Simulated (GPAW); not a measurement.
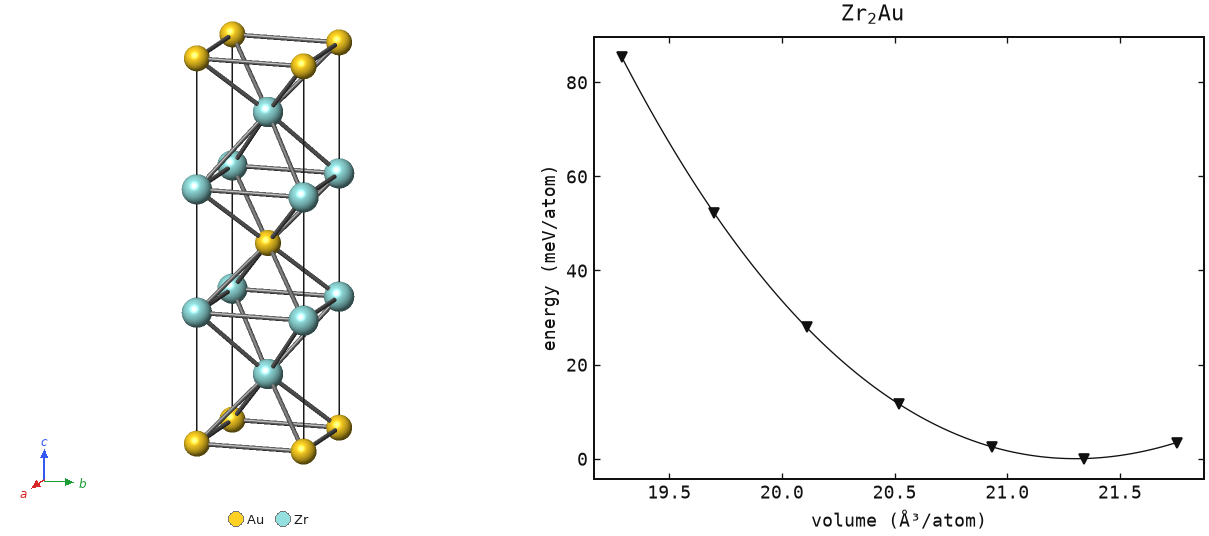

The plot gives the computed energy against volume for Zr₂Au, space group I4/mmm (No. 139). The conventional cell is drawn beside the plot.

Structure:
```
Au Zr
1.0
    -1.63600    1.63600    5.75000
     1.63600   -1.63600    5.75000
     1.63600    1.63600   -5.75000
Au Zr
1 2
Cartesian
  0.0000 0.0000 0.0000
  0.0000 0.0000 7.5900
  0.0000 0.0000 3.9100
```

Computed with GPAW 26.7.0: PAW DFT in plane waves, on a grid or in atomic orbitals, no spin polarisation; energies at scaled volumes of the given cell, shape and fractions fixed, counted from the fit's minimum, third-order Birch-Murnaghan fit. Level: PBE.

k mesh 11×11×11; occupations Fermi–Dirac; smearing width 0.05 eV; potentials GPAW PAW data sets (gpaw data 1.2.1); wave cutoff 600 eV; program settings basis pw.

From this curve and the settings, what does the calculation give for the pressure at the same points?

The pressure falls from 14.69 GPa at volume 19.29 Å³/atom to −2.51 GPa at 21.75 Å³/atom, and changes sign near 21.29 Å³/atom.

```tsv
volume (Å³/atom)	pressure (GPa)
19.29	14.69
19.70	11.05
20.11	7.76
20.52	4.79
20.93	2.11
21.34	-0.32
21.75	-2.51
```

Limits of the calculation: spin-orbit coupling left out, heavy elements; shape and atomic fractions are frozen while scaling, which makes layered, chain and framework solids too stiff.

The PBE equation of state behind this (3 atoms in its input) took 25 min of wall time on one thread of Intel Xeon 6975P-C (Granite Rapids). The host was shared, so the time is rough.
